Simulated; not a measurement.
# The crystal structure of ZnGa₂S₄

ZnGa₂S₄ (space group P4̄2m, No. 111); a = 5.158 Å and c = 5.325 Å. This is the relaxed structure, by PBEsol.

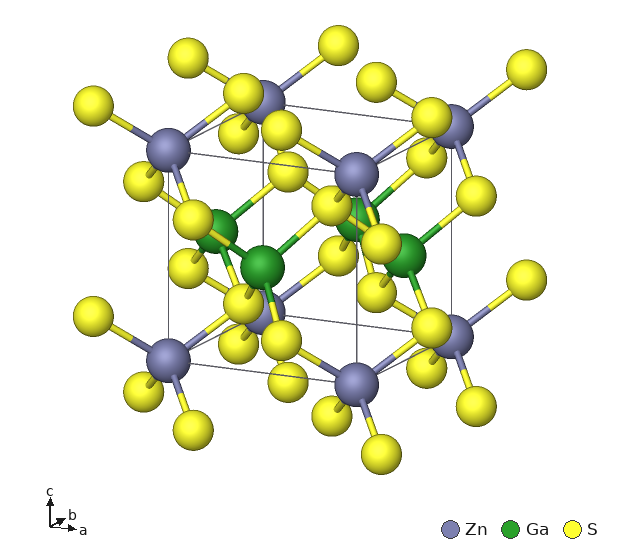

The frame is the conventional cell. Atoms beyond the cell are drawn where they complete the neighbours of those inside.

## Read from the plot

1. By how many S atoms is Zn surrounded, and in which shape?
2. By how many S atoms is Ga surrounded, and in which shape?
3. And seen from S: to which atoms is it bound?

## Answers

1. Four S, at the corners of a tetrahedron, 2.32 Å away.
2. Four S, at the corners of a tetrahedron, 2.29 Å away.
3. To two Ga and one Zn.

The run says nothing on whether this crystal structure is the stable one.

Cost of the run (cell relaxation, PBEsol, ZnGa2S4, 7 atoms, k-mesh 6×6×5, cutoff 420 eV): 18 s of wall time on 4 threads of Arm Neoverse V1, shared host.
